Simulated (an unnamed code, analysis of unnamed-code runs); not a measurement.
## Hyperfine coupling of the H centre (neutral interstitial F) in CaF2 (PBE0)

How near does this set-up come to the measured hyperfine coupling? Subject: H centre (neutral interstitial F) in CaF2. Set-up: PBE0, 96-site cell, PBE lattice, 420 eV, k: the zone centre alone, relaxed with the hybrid. The model is a cell of 96 host atoms with 1 F put in. The isotropic coupling follows from the spin density at the nucleus, the nuclear g-factor and the total spin. Exact exchange opens the gap, stiffens bonds and lessens the self-interaction error, at many times the cost.

Measured beforehand: 19F on the interstitial side, contact part, printed as 230 G: 644.6 MHz, by EPR (spin resonance) (quoted in “Geometry and charge distribution of H centres in the fluorite structure”, 1981, S Parker, K S Song, C R A Catlow and A M Stoneham, quoting earlier work (1974)). 19F on the lattice side, contact part, printed as 221 G: 619.4 MHz, by EPR (spin resonance) (quoted in “Geometry and charge distribution of H centres in the fluorite structure”, 1981, S Parker, K S Song, C R A Catlow and A M Stoneham, quoting earlier work (1974)). The runs below try to reproduce this.

Calculated with the unnamed code; plane-wave PAW DFT, PBE0; relaxation of all atoms of a defect supercell.

In doubt: the hybrid run may have settled on a false gap or state (step 2), so the values of those runs are not to be relied on.

## 1. Starting point

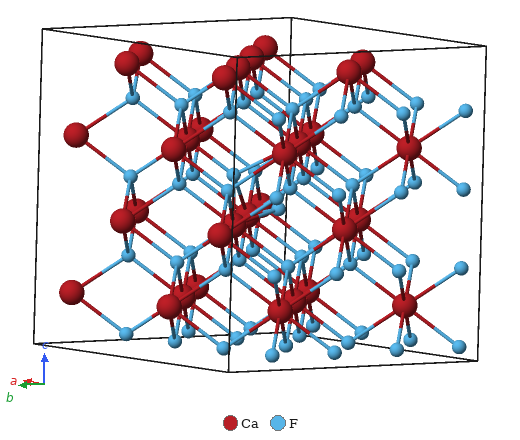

The starting structure, seen from a free direction (calcium red, fluorine blue).

The cell holds 97 atoms: 32 Ca and 65 F. Cell: a = 11.021 Å, b = 11.021 Å, c = 11.021 Å, α = 90.0°, β = 90.0°, γ = 90.0°. It derives from CaF2 (space group Fm-3m). Nearest the centre at fractional (0.333, 0.333, 0.333): F97 at 0.81 Å, F12 at 1.16 Å, Ca27 at 2.25 Å, Ca16 at 2.25 Å, Ca50 at 2.25 Å, F6 at 2.38 Å, F7 at 2.38 Å, F8 at 2.38 Å.

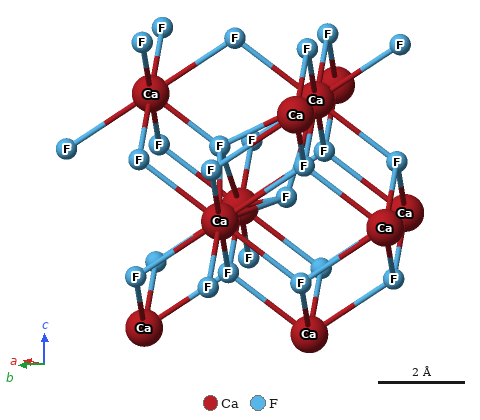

The atoms within 5 Å of the centre.

The host's primitive cell comes from a first run (plane-wave PAW DFT, PBE; relaxation of the host's cell and atoms): vectors of 3.896, 3.896 and 3.896 Å. That is 13.94 Å³ an atom, 2.7 % over the diffraction cell's volume. The supercell is built on it.

## 2. Relaxation, charge 0

Every later number rests on the structure around the defect, so the atoms are relaxed at the host's lattice first.

The input, relax/input.yaml:

```yaml
relax:
  f_tol: 0.02
  max_steps: 80
  escape_saddle: false
crystal:
  lattice:
    - [11.02087041, 0.0, 0.0]
    - [0.0, 11.02087041, 0.0]
    - [0.0, 0.0, 11.02087041]
  atoms:
    - { symbol: Ca, position: [0.0, 0.0, 0.0] }
    - { symbol: Ca, position: [0.0, 0.25, 0.25] }
    - { symbol: Ca, position: [0.25, 0.0, 0.25] }
    - { symbol: Ca, position: [0.25, 0.25, 0.0] }
    - { symbol: F, position: [0.125, 0.125, 0.125] }
    - { symbol: F, position: [0.125, 0.375, 0.375] }
    - { symbol: F, position: [0.375, 0.125, 0.375] }
    - { symbol: F, position: [0.375, 0.375, 0.125] }
    - { symbol: F, position: [0.125, 0.125, 0.375] }
    - { symbol: F, position: [0.125, 0.375, 0.125] }
    - { symbol: F, position: [0.375, 0.125, 0.125] }
    - { symbol: F, position: [0.393337935, 0.393337935, 0.393337935] }
[... 3 atom lines left out ...]
    - { symbol: Ca, position: [0.25, 0.25, 0.5] }
    - { symbol: F, position: [0.125, 0.125, 0.625] }
[... 2 atom lines left out ...]
    - { symbol: F, position: [0.375, 0.375, 0.625] }
[... 1 atom line left out ...]
    - { symbol: F, position: [0.125, 0.375, 0.625] }
    - { symbol: F, position: [0.375, 0.125, 0.625] }
    - { symbol: F, position: [0.375, 0.375, 0.875] }
[... 2 atom lines left out ...]
    - { symbol: Ca, position: [0.25, 0.5, 0.25] }
[... 1 atom line left out ...]
    - { symbol: F, position: [0.125, 0.625, 0.125] }
[... 1 atom line left out ...]
    - { symbol: F, position: [0.375, 0.625, 0.375] }
[... 1 atom line left out ...]
    - { symbol: F, position: [0.125, 0.625, 0.375] }
[... 1 atom line left out ...]
    - { symbol: F, position: [0.375, 0.625, 0.125] }
    - { symbol: F, position: [0.375, 0.875, 0.375] }
    - { symbol: Ca, position: [0.0, 0.5, 0.5] }
[... 1 atom line left out ...]
    - { symbol: Ca, position: [0.25, 0.5, 0.75] }
    - { symbol: Ca, position: [0.25, 0.75, 0.5] }
    - { symbol: F, position: [0.125, 0.625, 0.625] }
[... 5 atom lines left out ...]
    - { symbol: F, position: [0.375, 0.625, 0.625] }
[... 2 atom lines left out ...]
    - { symbol: Ca, position: [0.5, 0.25, 0.25] }
[... 2 atom lines left out ...]
    - { symbol: F, position: [0.625, 0.125, 0.125] }
    - { symbol: F, position: [0.625, 0.375, 0.375] }
[... 2 atom lines left out ...]
    - { symbol: F, position: [0.625, 0.125, 0.375] }
    - { symbol: F, position: [0.625, 0.375, 0.125] }
[... 1 atom line left out ...]
    - { symbol: F, position: [0.875, 0.375, 0.375] }
    - { symbol: Ca, position: [0.5, 0.0, 0.5] }
    - { symbol: Ca, position: [0.5, 0.25, 0.75] }
[... 1 atom line left out ...]
    - { symbol: Ca, position: [0.75, 0.25, 0.5] }
[... 5 atom lines left out ...]
    - { symbol: F, position: [0.625, 0.375, 0.625] }
[... 2 atom lines left out ...]
    - { symbol: Ca, position: [0.5, 0.5, 0.0] }
    - { symbol: Ca, position: [0.5, 0.75, 0.25] }
    - { symbol: Ca, position: [0.75, 0.5, 0.25] }
[... 1 atom line left out ...]
    - { symbol: F, position: [0.625, 0.625, 0.125] }
[... 3 atom lines left out ...]
    - { symbol: F, position: [0.625, 0.625, 0.375] }
[... 3 atom lines left out ...]
    - { symbol: Ca, position: [0.5, 0.5, 0.5] }
[... 11 atom lines left out ...]
    - { symbol: F, position: [0.290438, 0.290438, 0.290438] }
basis:
  ecutwfc: 420
  xc_grid: 2
hamiltonian:
  xc: pbe0
kpoints:
  mp_grid: { grid: [1, 1, 1] }
magnetization:
  spin_polarized: true
  initial_magnetization: 1
  spin_locking: { lock_magnetization: hard }
scf:
  occupations: { method: fermi_dirac, width: 0.01 }
  max_iter: 120
output:
  forces: true
checkpoint:
  write: "../relax.run"
  compress: false
  write_wavefunctions: true
  write_every: 100000
```

Run with:

```
> dft run input.yaml --threads 4 --pin off --max-ram 14131MiB --backend cpu --events-out ev --progress --plain --runs-dir out
```

Numbers of over 12 decimals in the logs are rounded to 6 here.

Log:

```text
[... repeated set-up lines and file paths are left out, and long positions are rounded to six places ...]
Engine: dft, aarch64-unknown-linux-gnu
Pseudopotentials: kind: paw
Pseudopotential: Ca, paw, valence charge 10, recommended cutoff 420 eV (normal), Ca.paw
Pseudopotential: F, paw, valence charge 7, recommended cutoff 420 eV (normal), F.paw
Functional definition: PBE0
  parameter a = 0.25
  parameter kappa = 0.804
  parameter beta = 0.066725
  exchange = (1 - a)*pbe_x(kappa = kappa, mu = beta*pi^2/3) + a*exact_x
  correlation = pbe_c(beta = beta)
Crystal: 97 atoms, lattice volume = 1338.590 Å³
Basis set: ecut = 420 eV, 26145 PW (Γ), exchange–correlation on 150×150×150 points (8 copies of the dense FFT grid, shifted against one another)
Bands: 485, of which v1, the nominal top of the filled ones, is band 388 counted from 1 (387 counted from 0)
Symmetry: 6 space group operations
Space group: R3m (ITA 160), of the structure as read, at distance tolerance 1.1e-4 Å
Magnetic group: BNS 160.65 (UNI 1295), of the structure as read, at distance tolerance 1.1e-4 Å
k-points: 1
Non-local potential: Ca, projectors of the file, l = 0: 3, l = 1: 2, l = 2: 2
Non-local potential: F, projectors of the file, l = 0: 2, l = 1: 2, l = 2: 1
PAW form: soft (Blöchl's): semilocal exchange-correlation on the pseudo side does not see the compensation charge
PAW frozen core: Ca, regenerated for the run's functional, and the local potential with it (the file was generated under x = pbe(κ = 0.804, μ = 0.219515), c = pbe(β = 0.066725))
PAW frozen core: F, regenerated for the run's functional, and the local potential with it (the file was generated under x = pbe(κ = 0.804, μ = 0.219515), c = pbe(β = 0.066725))
PAW one-centre angular grid: Ca, 110 points (default); XC on 64 Gauss nodes
PAW one-centre angular grid: F, 110 points (default); XC on 64 Gauss nodes
Initial density: superposition of atomic densities (chi_scale 0.1, normalization cell, long waves kept (reshape's long-wave potential 0.35 eV rms))
Starting moments: Σ|m| = 1 μB on 97 of 97 sites
Initial wavefunctions: pseudopotential atomic-orbital guess
Functional: x = pbe(κ = 0.804, μ = 0.219515), c = pbe(β = 0.066725), warm-up for x = 0.75 pbe(κ = 0.804, μ = 0.219515) + 0.25 exact, c = pbe(β = 0.066725)
iter 1 solved again at ethr=4.43e-2 eV; its pass at ethr=1.00e-1 eV (dr2=3.43e2 eV) is discarded
SCF iter   1: F=—  HF=-110976.773343 eV  |F-HF|=—  |Δ(HF+E_count)|=         —  Δρ=8.16e-2 (↑7.86e-2 ↓8.16e-2)  dr2=3.46e2  dr2_m=8.84e-1  M=1.000 μB ∫|m|=1.086 μB  β_m=0.30  ethr=4.43e-2  ⟨swp⟩=2.0  Hψ=5506  notcnv=0
preconditioner: auto → none  [insulator: Δε(μ)=0.452 eV  Ē_g=6.418 eV  σ=0.010 eV  W_gap=1.00  n_scr=364 (ndim 8)  ℏωp=20.1 eV  f_vac=0.000  D(μ)=0.00/eV (n_scr^D=0)]
SCF iter   2: F=—  HF=-110884.961970 eV  |F-HF|=—  |Δ(HF+E_count)|=    9.18e1  Δρ=2.54e-2 (↑2.30e-2 ↓2.54e-2)  dr2=3.49e1  dr2_m=1.09e-1  M=1.000 μB ∫|m|=1.048 μB  β_m=0.30  ethr=4.43e-2  ⟨swp⟩=6.0  Hψ=2929  notcnv=0
SCF iter   3: F=—  HF=-110878.945619 eV  |F-HF|=—  |Δ(HF+E_count)|=    6.02e0  Δρ=1.98e-2 (↑1.05e-2 ↓1.98e-2)  dr2=1.14e1  dr2_m=8.61e-1  M=1.000 μB ∫|m|=1.068 μB  β_m=0.35  ethr=4.50e-3  ⟨swp⟩=16.0  Hψ=2979  notcnv=0  defer=39
SCF iter   4: F=—  HF=-110876.945872 eV  |F-HF|=—  |Δ(HF+E_count)|=    2.00e0  Δρ=1.19e-2 (↑7.59e-3 ↓1.19e-2)  dr2=3.86e0  dr2_m=2.43e-1  M=1.000 μB ∫|m|=1.067 μB  β_m=0.37  ethr=1.47e-3  ⟨swp⟩=20.0  Hψ=2798  notcnv=3
SCF iter   5: F=—  HF=-110877.831331 eV  |F-HF|=—  |Δ(HF+E_count)|=   8.85e-1  Δρ=1.23e-2 (↑4.98e-3 ↓1.23e-2)  dr2=2.36e0  dr2_m=3.65e-1  M=1.000 μB ∫|m|=1.102 μB  β_m=0.32  ethr=4.98e-4  ⟨swp⟩=14.5  Hψ=3256  notcnv=0  defer=9
SCF iter   6: F=—  HF=-110877.553008 eV  |F-HF|=—  |Δ(HF+E_count)|=   2.78e-1  Δρ=8.74e-3 (↑2.85e-3 ↓8.74e-3)  dr2=7.24e-1  dr2_m=2.46e-1  M=1.000 μB ∫|m|=1.100 μB  β_m=0.47  ethr=3.04e-4  ⟨swp⟩=7.5  Hψ=2212  notcnv=0
SCF iter   7: F=—  HF=-110877.601348 eV  |F-HF|=—  |Δ(HF+E_count)|=   4.83e-2  Δρ=6.38e-3 (↑1.90e-3 ↓6.38e-3)  dr2=5.50e-1  dr2_m=1.18e-1  M=1.000 μB ∫|m|=1.096 μB  β_m=0.43  ethr=9.34e-5  ⟨swp⟩=7.0  Hψ=2634  notcnv=0
iter 8 solved again at ethr=4.78e-6 eV; its pass at ethr=7.09e-5 eV (dr2=3.70e-2 eV) is discarded
SCF iter   8: F=—  HF=-110877.542042 eV  |F-HF|=—  |Δ(HF+E_count)|=   5.93e-2  Δρ=2.46e-3 (↑9.08e-4 ↓2.46e-3)  dr2=3.76e-2  dr2_m=2.66e-2  M=1.000 μB ∫|m|=1.089 μB  β_m=0.49  ethr=4.78e-6  ⟨swp⟩=13.0  Hψ=4953  notcnv=0  defer=68
SCF iter   9: F=—  HF=-110877.545456 eV  |F-HF|=—  |Δ(HF+E_count)|=   3.41e-3  Δρ=1.39e-3 (↑3.19e-4 ↓1.39e-3)  dr2=1.32e-2  dr2_m=7.78e-3  M=1.000 μB ∫|m|=1.089 μB  β_m=0.52  ethr=4.78e-6  ⟨swp⟩=17.0  Hψ=2781  notcnv=0  defer=15
SCF iter  10: F=—  HF=-110877.545509 eV  |F-HF|=—  |Δ(HF+E_count)|=   5.23e-5  Δρ=8.37e-4 (↑1.59e-4 ↓8.37e-4)  dr2=5.29e-3  dr2_m=2.63e-3  M=1.000 μB ∫|m|=1.089 μB  β_m=0.53  ethr=1.70e-6  ⟨swp⟩=12.5  Hψ=2269  notcnv=0  defer=3
SCF iter  11: F=—  HF=-110877.545128 eV  |F-HF|=—  |Δ(HF+E_count)|=   3.80e-4  Δρ=3.75e-4 (↑9.18e-5 ↓3.75e-4)  dr2=1.18e-3  dr2_m=5.23e-4  M=1.000 μB ∫|m|=1.088 μB  β_m=0.52  ethr=6.82e-7  ⟨swp⟩=10.5  Hψ=2313  notcnv=0  defer=2
[...]
SCF iter   6: F=-110909.948731 eV  HF=-110909.948731 eV  |F-HF|=3.81e-9  |Δ(HF+E_count)|=   6.63e-8  Δρ=5.23e-7 (↑4.41e-7 ↓5.23e-7)  dr2=4.58e-9  dr2_m=1.26e-9  M=1.000 μB ∫|m|=1.127 μB  ethr=2.94e-11  ⟨swp⟩=5.0  Hψ=1866  notcnv=0
SCF 3 converged in 6 iterations: F = -110909.948731 eV  dr2 = 4.58e-9
  Residual-converged pass: ⟨swp⟩=2.0  Hψ=1702  notcnv=0  max |occ|·‖R‖ = 4.2e-6 eV (tolerance 6.7e-6 eV)  dr2=3.43e-9  dr2_m=1.28e-9  dr2_onsite=6.35e-10  max |Δocc| = 0.0e0
hybrid outer 2: dexx = +1.409e-5 eV, tail = 1.55e-7 eV, Δε = 3.42e-3 eV (about 6.47e-5 eV left of the loop's levels), ΔF = 1.19e-2 eV/Å (tail 1.01e-3)
this state was not tested for a lower state beside it, because the functional holds exact exchange (a hybrid, or Hartree-Fock), whose exchange loop this test does not read (fock_operator); [...]
relax step   1: F+E_penalty+E_count = -110909.94873185 eV  Δ(F+E_penalty+E_count) = +0.000e0 eV  max|allowed force component| = 1.553e0 eV/Å  Δτ_max = 0.0000 Å  (29 SCF iters, accepted)
[...]
relax step   2: F+E_penalty+E_count = -110910.46248193 eV  Δ(F+E_penalty+E_count) = -5.138e-1 eV  max|allowed force component| = 7.918e-1 eV/Å  Δτ_max = 0.1662 Å  (15 SCF iters, dr2 threshold 1.00e-4 eV, accepted)
relax step   3: F+E_penalty+E_count = -110910.57549192 eV  Δ(F+E_penalty+E_count) = -1.130e-1 eV  max|allowed force component| = 8.745e-1 eV/Å  Δτ_max = 0.2000 Å  (15 SCF iters, dr2 threshold 3.92e-5 eV, accepted)
relax step   4: F+E_penalty+E_count = -110910.70612249 eV  Δ(F+E_penalty+E_count) = -1.306e-1 eV  max|allowed force component| = 3.645e-1 eV/Å  Δτ_max = 0.0590 Å  (11 SCF iters, dr2 threshold 1.00e-4 eV, accepted)
relax step   5: F+E_penalty+E_count = -110910.75092219 eV  Δ(F+E_penalty+E_count) = -4.480e-2 eV  max|allowed force component| = 9.339e-2 eV/Å  Δτ_max = 0.1631 Å  (15 SCF iters, dr2 threshold 2.31e-5 eV, accepted)
relax step   6: F+E_penalty+E_count = -110910.72137936 eV  Δ(F+E_penalty+E_count) = +2.954e-2 eV  max|allowed force component| = 2.245e-1 eV/Å  Δτ_max = 0.0524 Å  (17 SCF iters, dr2 threshold 5.73e-7 eV, rejected (line search))
[...]
relax step   7: F+E_penalty+E_count = -110910.75762862 eV  Δ(F+E_penalty+E_count) = -6.706e-3 eV  max|allowed force component| = 1.193e-2 eV/Å  Δτ_max = 0.0258 Å  (16 SCF iters, accepted)
hybrid SCF converged: 3 outer / 16 inner (+0 warm-up), last move |dexx| = 3.82e-9 eV, tail = 1.64e-8 eV
Magnetization: 1.0000 μB (388.0000 up, 387.0000 down)
Absolute magnetization: 1.1371 μB (∫|ρ↑−ρ↓|, with the PAW one-centre terms)
Spin contamination: 0.0054 ħ² per cell (⟨S²⟩ above its minimum at these occupations)
Per-site moments (μB) at R_I (Å): [(8.48688975126929e-5, 0.981589), (-0.000150284, 0.979978), (-0.000150284, 0.979978), [... 94 left out ...]
Free energy (F): -110910.757629 eV
Harris-Foulkes:  -110910.757629 eV  (|F-HF|=4.86e-9)
Internal energy: -110910.757629 eV  (E = F + TS)
E sigma→0 (E₀):  -110910.757629 eV
Fermi energy:    3.194525 (↑ 6.128043, ↓ 3.191697) eV
--- Per-component energies (eV) ---
  E_band       = -8200.220339
  E_kinetic    = 22501.440801
  E_local      = -58416.120166  (includes V_loc(G=0)·N_el)
  E_nonlocal   = 6701.183649
  E_hartree    = 20866.532663
  E_xc         = -7433.163944
  E_vxc        = -9409.096835  (∫ρ·V_xc dr)
  E_exx        = -2985.390420  (= α·E_x^exact, valence–valence)
  E_paw        = -39785.060062  (= ΣΔE_a)
  E_vpaw       = -5340.044416  (= ΣTr[D̂ρ^β])
  E_aug_tail   = 0.132461  (compensation charges beyond the density's cutoff)
  E_ewald      = -52353.802553
  E_core_change = -6.510059  (= ΣΔE_core)
  E_smearing   = -0.000000  (= −TS)
  E_closure    = 0.000000  (closes the sum)
  Σ components = -110910.757629   (vs F -110910.757629, Δ=0.00e0)
--- Forces (eV/Å), atoms counted from 1 ---
  atom   1  Ca    -0.00590551    -0.00590551    -0.00590551
  atom   2  Ca     0.00016763     0.00227999     0.00227999
  [... 3 atoms left out ...]
  atom   6  F      0.00956814    -0.00517158    -0.00517158
  atom   7  F     -0.00517158     0.00956814    -0.00517158
  atom   8  F     -0.00517158    -0.00517158     0.00956814
  [... 1 atom left out ...]
  atom  10  F     -0.00613074     0.00623050    -0.00613074
  [... 1 atom left out ...]
  atom  12  F     -0.00905017    -0.00905017    -0.00905017
  [... 3 atoms left out ...]
  atom  16  Ca    -0.00423593    -0.00423593     0.00398019
  [... 10 atoms left out ...]
  atom  27  Ca    -0.00423593     0.00398019    -0.00423593
  [... 22 atoms left out ...]
  atom  50  Ca     0.00398019    -0.00423593    -0.00423593
  [... 34 atoms left out ...]
  atom  85  Ca    -0.00122260    -0.00122260    -0.00122260
  [... 11 atoms left out ...]
  atom  97  F     -0.01192773    -0.01192773    -0.01192773
  max |Σ_I F_I| component: 4.69e-5 eV/Å
--- Band table (eV) ---
  k-point 0 ↑: bands = ["-37.2148", "-37.2081", "-37.2081", "-37.1379", [... 432 left out ...] "13.8627", "13.8627", "13.8694", "13.8702"]
  k-point 0 ↓: bands = ["-37.2166", "-37.2102", "-37.2102", "-37.1355", [... 432 left out ...] "13.8635", "13.8635", "13.8707", "13.8707"]
  guard bands above this table: 45 of the run's 485 bands. The solve was not asked for them (output.publish_guard_bands: true or output.eigenvalues: true publishes all)
--- Relaxed structure (7 steps of the walk, 6 accepted, 0 SCFs on fresh bases) ---
  F+E_penalty+E_count = -110910.75762862 eV   max|allowed force component| = 1.193e-2 eV/Å
  atoms:
    - { symbol: Ca, position: [0.001734, 0.001734, 0.001734] }
    - { symbol: Ca, position: [0.000633, 0.252210, 0.252210] }
    [... 3 atoms left out ...]
    - { symbol: F, position: [0.112813, 0.382370, 0.382370] }
    - { symbol: F, position: [0.382370, 0.112813, 0.382370] }
    - { symbol: F, position: [0.382370, 0.382370, 0.112813] }
    [... 1 atom left out ...]
    - { symbol: F, position: [0.121895, 0.379566, 0.121895] }
    [... 1 atom left out ...]
    - { symbol: F, position: [0.371838, 0.371838, 0.371838] }
    [... 3 atoms left out ...]
    - { symbol: Ca, position: [0.245113, 0.245113, 0.501691] }
    [... 10 atoms left out ...]
    - { symbol: Ca, position: [0.245113, 0.501691, 0.245113] }
    [... 22 atoms left out ...]
    - { symbol: Ca, position: [0.501691, 0.245113, 0.245113] }
    [... 34 atoms left out ...]
    - { symbol: Ca, position: [0.504858, 0.504858, 0.504858] }
    [... 11 atoms left out ...]
    - { symbol: F, position: [0.271616, 0.271616, 0.271616] }
```

Elapsed: 1.9 h, on 4 threads of Arm Neoverse V1, shared host; peak memory 6 GiB; 7.5 h of CPU time.

(Part 1 of 2 ends here.)

[Logs are printed without paths, hosts, clocks, repeated set-up lines and the standing remarks that a program may print on its own settings, such as how far it seeks lower states.]

[Hosts, paths, dates, database ids (printed as entryN), source tags and the programs' standing remarks are cut or masked in the printed files.]

[For some hosts the program warned that the k-mesh of the response run may be too coarse for force constants and the static dielectric constant; such warnings are not shown here.]
